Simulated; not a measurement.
## Single-point calculation, with input and output: CH2ClF2 (charge −1)

- system: CH2ClF2, charge −1
- method: RKS PBE0-D4/def2-TZVPPD

The geometry is the reactant side of a reaction. The reaction was set up to form C2–Cl4 and to break F1–C2 (atoms counted from 1 in the order of the input); sticks are drawn by distance alone. The geometry comes from this level: PBE0-D4/def2-TZVPD.

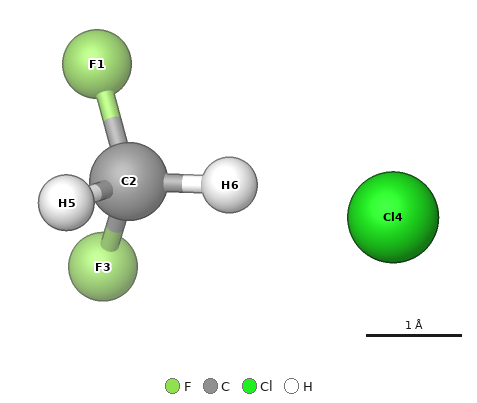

Figure 1. The structure (ball-and-stick view, seen at a tilt; atoms are numbered from 1 in the order of the input). Bond lengths as drawn: C–F 1.37 Å and C–H 1.09 to 1.10 Å.

The input:
```yaml
crystal:
  periodic: [false, false, false]
  atoms:
    - {symbol: F, position_ang: [-0.408738, -1.525873, 0.537092]}
    - {symbol: C, position_ang: [-0.059629, -0.445785, -0.226787]}
    - {symbol: F, position_ang: [-0.820700, -0.504210, -1.362198]}
    - {symbol: Cl, position_ang: [0.537989, 2.545454, 1.252147]}
    - {symbol: H, position_ang: [0.988449, -0.560147, -0.515706]}
    - {symbol: H, position_ang: [-0.237470, 0.490662, 0.315450]}
basis:
  gaussian: {orbitals: "def2-TZVPPD.json"}
total_charge: -1
hamiltonian: {xc: pbe0, dispersion: d4}
output: {orbitals: {seedname: orbitals}}
```

Hardware: 4 threads of Arm Neoverse V1, 23 GiB of memory available, shared host.

Launch command:
```bash
dft run in.yaml --threads 4 --pin off --events-out ev --progress --plain --max-ram 9574MiB
```

Log:
```
Functional definition: PBE0
  name "PBE0"
  cite "Adamo & Barone, J. Chem. Phys. 110, 6158 (1999) doi:10.1063/1.478522"
  cite "Perdew, Burke & Ernzerhof, Phys. Rev. Lett. 77, 3865 (1996) doi:10.1103/PhysRevLett.77.3865"
  parent pbe
  parameter a = 0.25
  parameter kappa = 0.804
  parameter beta = 0.06672455060314922
  exchange = (1 - a)*pbe_x(kappa = kappa, mu = beta*pi^2/3) + a*exact_x
  correlation = pbe_c(beta = beta)
1020 factors; their error is unknown
mean field evaluation 1: about -19019.1778 eV, gradient 2.7e1 eV
mean field evaluation 2: about -19018.8766 eV, gradient 3.4e1 eV
mean field evaluation 4: about -19020.8360 eV, gradient 1.4e0 eV
mean field evaluation 8: about -19020.8378 eV, gradient 2.1e-2 eV
mean field evaluation 16: about -19020.8815 eV, gradient 4.0e-5 eV
mean field -19020.88150553 eV, -699.0045025118 hartree, gradient 4.0e-5 eV, S^2 0.000000; 0 other end points of the search recorded, 0 dependent functions left out
reference -19020.88154755 eV, -699.0045040559 hartree; 22, 22 occupied and 180, 180 virtual orbitals, 1020 factors
Total energy: -19020.94249604 eV, -699.0067438717 hartree
```

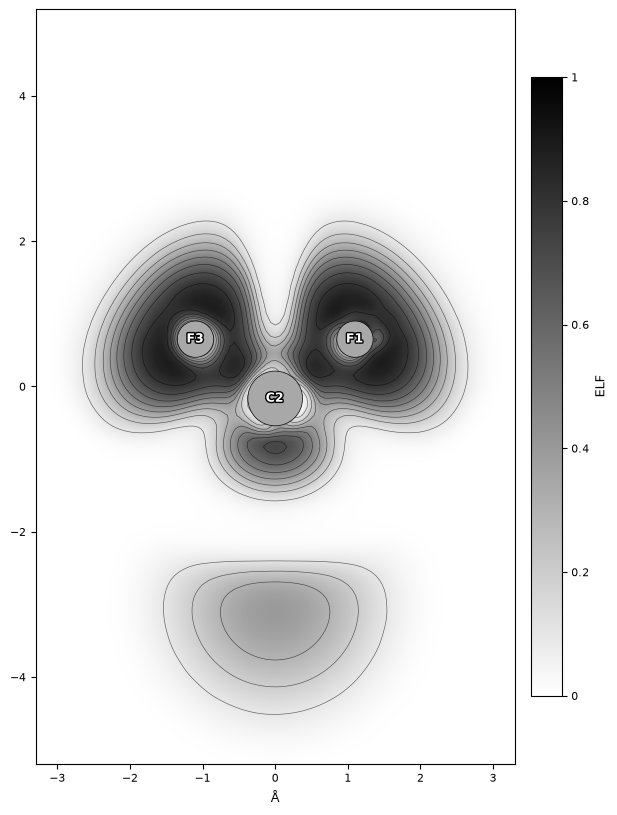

Figure 2. ELF on the plane of atoms F1, C2 and F3. Grey discs, where drawn, cover atomic cores. The section cuts through F and C sites. C–F (1.37 Å): the ELF peaks at about 0.85 between the atoms (a shared but strongly polarised pair).

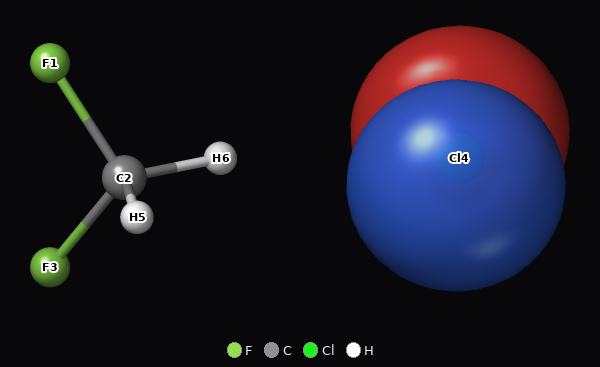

Figure 3. The HOMO at ±0.15 Å⁻³ᐟ² (blue and red are the two phases), seen at a tilt. Its energy is −1.64 eV.

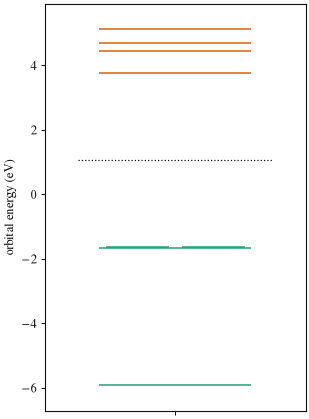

Figure 4. Orbital energies near the frontier; the dotted line parts filled from empty levels, and levels within 0.02 eV of each other stand side by side. Highest filled −1.63 eV, lowest empty 3.75 eV, 5.38 eV apart.

Summary:

```tsv
quantity	value
outcome	converged
total energy	−19020.9425 eV
mean-field energy	−19020.8815 eV
dispersion energy	−0.0609 eV
SCF solution under orbital rotations	stable
HOMO	−1.63 eV
LUMO	3.75 eV
wall time	1.7 s (CPU time 6.2 s)
peak memory	0.42 GiB
```
